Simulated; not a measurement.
# Run report: SnO$_{2}$, single-point calculation

System: SnO$_{2}$ (12 atoms in the cell).
Method: DFT PBE, scalar-relativistic, plane waves, PAW, no spin polarisation.

The structure derives from a Materials Project entry. It belongs to a series of runs on one base structure; here: band edges sought over the zone.

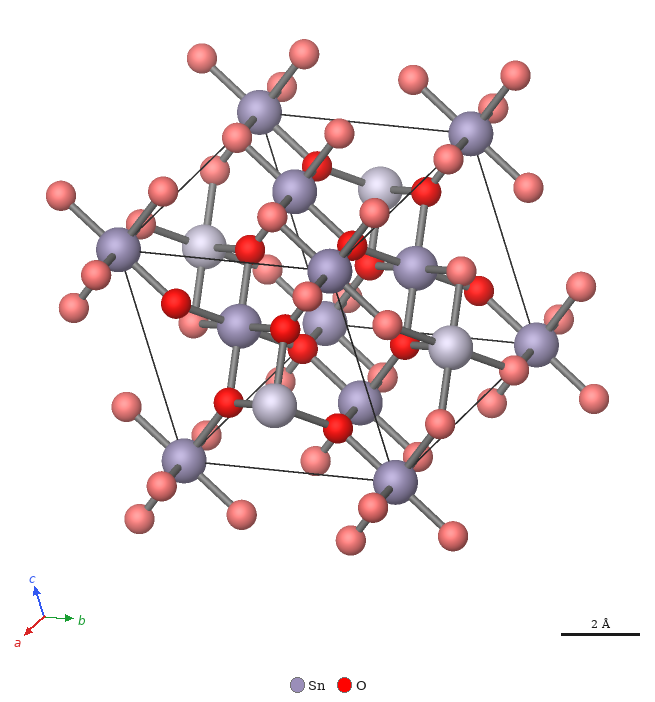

**Figure 1.** The structure (ball-and-stick view of the cell of the calculation, seen at an oblique angle; neighbours outside the cell are drawn fainter). Near neighbours in the crystal (not all of them lie inside the picture): Sn has 6 O at 2.09 Å; O has 3 Sn at 2.09 Å.

Input:
```yaml
crystal:
  lattice:
    - [-4.8265176513, 0.0, 3.2381666488]
    - [4.8265176513, 0.0, 3.2381666488]
    - [0.0, 4.8283676149, -3.2381666488]
  atoms:
    - { symbol: Sn, position: [0.25, 0.75, 0.5] }
    - { symbol: Sn, position: [0.75, 0.25, 0.5] }
    - { symbol: Sn, position: [1.0, 0.0, 0.0] }
    - { symbol: Sn, position: [0.5, 0.5, 0.0] }
    - { symbol: O, position: [8.26907e-05, 0.3065789387, 0.3066616294] }
    - { symbol: O, position: [0.5000826907, 0.8065789387, 0.3066616294] }
    - { symbol: O, position: [0.9434210613, 0.7499173093, 0.1933383706] }
    - { symbol: O, position: [0.4434210613, 0.2499173093, 0.1933383706] }
    - { symbol: O, position: [0.5565789387, 0.7500826907, 0.8066616294] }
    - { symbol: O, position: [0.0565789387, 0.2500826907, 0.8066616294] }
    - { symbol: O, position: [0.9999173093, 0.6934210613, 0.6933383706] }
    - { symbol: O, position: [0.4999173093, 0.1934210613, 0.6933383706] }
basis:
  ecutwfc: 420
kpoints:
  mp_grid: { grid: [6, 6, 6] }
  band_path: { path: [VBM, CBM], npoints: 2 }
hamiltonian:
  xc: pbe
scf:
  occupations: { method: gaussian, width: 0.1 }
output:
  forces: true
  stress: true
  eigenvalues: true
checkpoint:
  read: start.run
  write: ck
  compress: false
  write_wavefunctions: false
  write_every: 100000
```

Run as:
```bash
dft run input.yaml --threads 2 --pin off --max-ram 5120MiB --backend cpu --events-out ev --progress --plain --runs-dir out
```

What the program printed:
```
Engine: dft, aarch64-unknown-linux-gnu
Pseudopotentials: kind: paw
Pseudopotential: Sn, paw, valence charge 14, recommended cutoff 420 eV (normal), Sn.paw
Pseudopotential: O, paw, valence charge 6, recommended cutoff 420 eV (normal), O.paw
Functional definition: PBE
  parameter kappa = 0.804
  parameter beta = 0.06672455060314922
  exchange = pbe_x(kappa = kappa, mu = beta*pi^2/3)
  correlation = pbe_c(beta = beta)
Crystal: 12 atoms, lattice volume = 150.926 Å³
Basis set: ecut = 420 eV, 2975 PW (Γ), exchange–correlation on 80×80×80 points (8 copies of the dense FFT grid, shifted against one another)
Bands: 64, of which v1, the nominal top of the filled ones, is band 52 counted from 1 (51 counted from 0)
Symmetry: 16 space group operations
Space group: Pnnm (ITA 58), of the structure as read, at distance tolerance 5.3e-5 Å
k-points: 46 of 216
Non-local potential: Sn, projectors of the file, l = 0: 2, l = 1: 2, l = 2: 2, l = 3: 2
Non-local potential: O, projectors of the file, l = 0: 2, l = 1: 2, l = 2: 1
PAW form: soft (Blöchl's): semilocal exchange-correlation on the pseudo side does not see the compensation charge
PAW one-centre angular grid: Sn, 590 points (default); XC on 64 Gauss nodes
PAW one-centre angular grid: O, 110 points (default); XC on 64 Gauss nodes
Initial density: read from a saved state, or passed on in memory by an earlier SCF of this step, an earlier step, the calling program or the single point that the run made first
Initial wavefunctions: pseudopotential atomic-orbital guess
Functional: x = pbe(κ = 0.804, μ = 0.2195149727645171), c = pbe(β = 0.06672455060314922)
iter 1 solved again at ethr=7.91e-8 eV; its pass at ethr=3.10e-3 eV (dr2=8.22e-5 eV) is discarded
SCF iter   1: F=—  HF=-28635.938857 eV  |F-HF|=—  |Δ(HF+E_count)|=         —  Δρ=1.44e-6  dr2=2.40e-9  ethr=7.91e-8  ⟨swp⟩=3.3  Hψ=20059  notcnv=0
eigensolver tolerance schedule: the retry pair's looser diagonalisation over-reported the residual by 34195.31 of it (diagonalisation noise at 6.82 of the residual, at the tolerance the schedule requests for it); recorded, not acted on — ethr = c·dr2/N_el stays at c = 1.0e-1
preconditioner: auto → Resta (q_TF=auto, 2.564 Å⁻¹)  ε∞=3.6  [insulator: Δε(μ)=0.681 eV  Ē_g=19.252 eV  σ=0.100 eV  W_gap=1.00  n_scr=42 (ndim 8)  ℏωp=30.8 eV  f_vac=0.037  D(μ)=0.00/eV (n_scr^D=0)  ε∞_Penn≈3.6]
SCF iter   2: F=-28635.938857 eV  HF=-28635.938857 eV  |F-HF|=4.37e-10  |Δ(HF+E_count)|=   8.84e-9  Δρ=8.94e-7  dr2=1.05e-9  ethr=2.31e-12  ⟨swp⟩=10.1  Hψ=13752  notcnv=0
SCF 1 converged in 2 iterations: F = -28635.938857 eV  dr2 = 1.05e-9
  greatest PAW one-centre occupation: 0.996 electrons in one spin orbital (limit 2), on the Sn atom at site 3 (counted from 0), in its partial waves of l = 2
NSCF: frozen V_eff on 46 k-points
NSCF: frozen V_eff on 46 k-points
NSCF: frozen V_eff on 13 k-points
NSCF: frozen V_eff on 4 k-points
NSCF: frozen V_eff on 4 k-points
NSCF: frozen V_eff on 4 k-points
NSCF: frozen V_eff on 4 k-points
NSCF: frozen V_eff on 4 k-points
NSCF: frozen V_eff on 3 k-points
SCF converged after 2 iterations
Free energy (F): -28635.938857 eV
Harris-Foulkes:  -28635.938857 eV  (|F-HF|=4.37e-10)
Internal energy: -28635.938857 eV  (E = F + TS)
E sigma→0 (E₀):  -28635.938857 eV
Fermi energy:    9.081941 eV
--- Per-component energies (eV) ---
  E_band       = -309.455241
  E_kinetic    = 2155.979764
  E_local      = -5927.152550  (includes V_loc(G=0)·N_el)
  E_nonlocal   = 267.672635
  E_hartree    = 3047.916580
  E_xc         = -2106.479739
  E_vxc        = -1123.308447  (∫ρ·V_xc dr)
  E_paw        = -17856.702269  (= ΣΔE_a)
  E_vpaw       = -1778.499298  (= ΣTr[D̂ρ^β])
  E_aug_tail   = 0.019727  (compensation charges beyond the density's cutoff)
  E_ewald      = -8217.193007
  E_smearing   = -0.000000  (= −TS)
  E_closure    = -0.000000  (closes the sum)
  Σ components = -28635.938857   (vs F -28635.938857, Δ=0.00e0)
--- Forces (eV/Å), atoms counted from 1 ---
  atom   1  Sn     0.00000000     0.00000000     0.00000000
  atom   2  Sn     0.00000000     0.00000000     0.00000000
  atom   3  Sn     0.00000000    -0.00000000    -0.00000000
  atom   4  Sn     0.00000000    -0.00000000    -0.00000000
  atom   5  O      0.00000960    -0.00018105     0.00000000
  atom   6  O      0.00000960    -0.00018105     0.00000000
  atom   7  O      0.00000960     0.00018105     0.00000000
  atom   8  O      0.00000960     0.00018105     0.00000000
  atom   9  O     -0.00000960    -0.00018105    -0.00000000
  atom  10  O     -0.00000960    -0.00018105    -0.00000000
  atom  11  O     -0.00000960     0.00018105    -0.00000000
  atom  12  O     -0.00000960     0.00018105    -0.00000000
  max |Σ_I F_I| component: 2.60e-18 eV/Å
--- Stress (GPa, compression-positive) ---
        0.017946      -0.000000       0.000000
       -0.000000      -0.005740       0.000000
        0.000000       0.000000       0.005201
  P = ⅓ Tr σ = 0.0058 GPa (0.058 kbar)
--- Band table (eV; the first three rows and the last of 46) ---
  k-point 0: bands = ["-12.2974", "-12.0910", "-12.0910", "-11.6684", "-11.6684", "-11.6398", "-11.4396", "-11.4137", "-11.4137", "-11.3409", "-11.3147", "-11.3074", "-11.3074", "-11.2597", "-11.2597", "-11.2458", "-11.2169", "-11.2169", "-11.2137", "-11.2136", "-9.9092", "-8.1988", "-8.1980", "-8.1969", "-8.1969", "-6.9847", "-6.9847", "-6.6817", "0.7839", "1.0078", "1.0078", "3.9725", "3.9725", "4.8490", "4.8508", "4.9720", "5.8409", "6.2361", "6.2361", "6.3165", "6.3165", "6.7622", "6.7747", "7.4919", "7.4926", "7.8273", "7.8273", "7.9640", "7.9640", "8.0050", "8.0064", "8.7417", "9.4222", "13.1056", "13.1056", "14.4463", "14.8199", "14.8222", "17.3678", "17.3678", "18.8838", "18.9672", "19.3192", "19.3192"]
  k-point 1: bands = ["-12.2601", "-12.1384", "-12.1384", "-11.6810", "-11.5975", "-11.5975", "-11.4387", "-11.4121", "-11.4121", "-11.3699", "-11.3094", "-11.3091", "-11.3091", "-11.2594", "-11.2594", "-11.2497", "-11.2155", "-11.2155", "-11.2148", "-11.2148", "-9.8256", "-8.3645", "-8.3008", "-8.3008", "-8.0623", "-6.9117", "-6.9117", "-6.7354", "0.9659", "1.1731", "1.1731", "4.0273", "4.0273", "4.3418", "4.9725", "5.0702", "5.2946", "5.2946", "5.9854", "6.6076", "6.9658", "7.0756", "7.0756", "7.4295", "7.5009", "7.5193", "7.7480", "7.7480", "7.8978", "7.8978", "8.0227", "8.6116", "10.1621", "13.3771", "13.3771", "14.1922", "14.9446", "15.0625", "17.2481", "17.2481", "19.1175", "19.1291", "19.2331", "19.2331"]
  k-point 2: bands = ["-12.2081", "-12.2081", "-12.1526", "-11.8117", "-11.4806", "-11.4806", "-11.4356", "-11.4098", "-11.4089", "-11.4088", "-11.3097", "-11.3097", "-11.2956", "-11.2610", "-11.2589", "-11.2589", "-11.2193", "-11.2192", "-11.2105", "-11.2105", "-9.5805", "-8.7567", "-8.4859", "-8.4859", "-7.7179", "-6.9392", "-6.7918", "-6.7918", "1.5008", "1.6114", "1.6114", "3.3463", "3.8343", "3.8343", "4.7019", "4.7019", "5.3231", "5.3474", "6.2162", "6.3737", "6.5829", "7.1194", "7.2204", "7.2204", "7.5212", "7.5465", "7.7798", "7.7798", "7.8520", "7.8520", "8.0643", "8.3278", "11.4077", "13.5954", "14.0733", "14.0733", "15.2860", "15.4349", "16.7943", "16.7943", "19.1809", "19.2878", "19.2878", "19.4867"]
  k-point 45: bands = ["-12.0809", "-12.0809", "-12.0571", "-12.0571", "-11.6548", "-11.6548", "-11.4166", "-11.4166", "-11.4156", "-11.4156", "-11.3055", "-11.3055", "-11.2744", "-11.2744", "-11.2645", "-11.2645", "-11.2220", "-11.2220", "-11.2128", "-11.2128", "-8.3466", "-8.3466", "-8.3019", "-8.3019", "-8.3009", "-8.3009", "-6.9149", "-6.9149", "1.7076", "1.7076", "3.2307", "3.2307", "4.6779", "4.6779", "5.0071", "5.0071", "5.0453", "5.0453", "5.8431", "5.8431", "6.1757", "6.1757", "6.8767", "6.8767", "7.2201", "7.2201", "7.4216", "7.4216", "7.5625", "7.5625", "7.8900", "7.8900", "13.0249", "13.0249", "14.3404", "14.3404", "15.9061", "15.9061", "18.1147", "18.1147", "19.0615", "19.0615", "19.1979", "19.1979"]
```

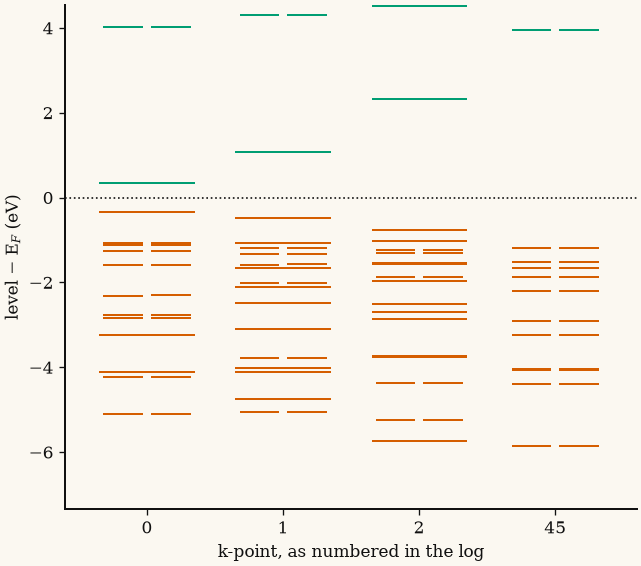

**Figure 2.** Kohn–Sham levels near the Fermi level (dotted) at the few k-points that the log prints; levels within 0.02 eV of each other stand side by side. Among these points the highest filled and lowest empty levels are 0.68 eV apart, which is the gap on the mesh.

Summary:

| quantity | value |
| --- | --- |
| outcome | converged |
| space group (tolerance 0.01 Å) | P4₂/mnm (136) |
| electrons treated | 104 |
| free energy | −28635.9389 eV |
| Fermi energy | 9.082 eV |
| gap on the k-point mesh | 0.68 eV |
| gap on the band path | 0.68 eV |
| pressure | 0.01 GPa |
| largest force (length of the vector) | under 0.001 eV/Å |
| hardware | 2 threads of Arm Neoverse V2, 24 GiB of memory available, shared host |
| wall time | 27 s (CPU time 53 s) |
| peak memory | 0.62 GiB |
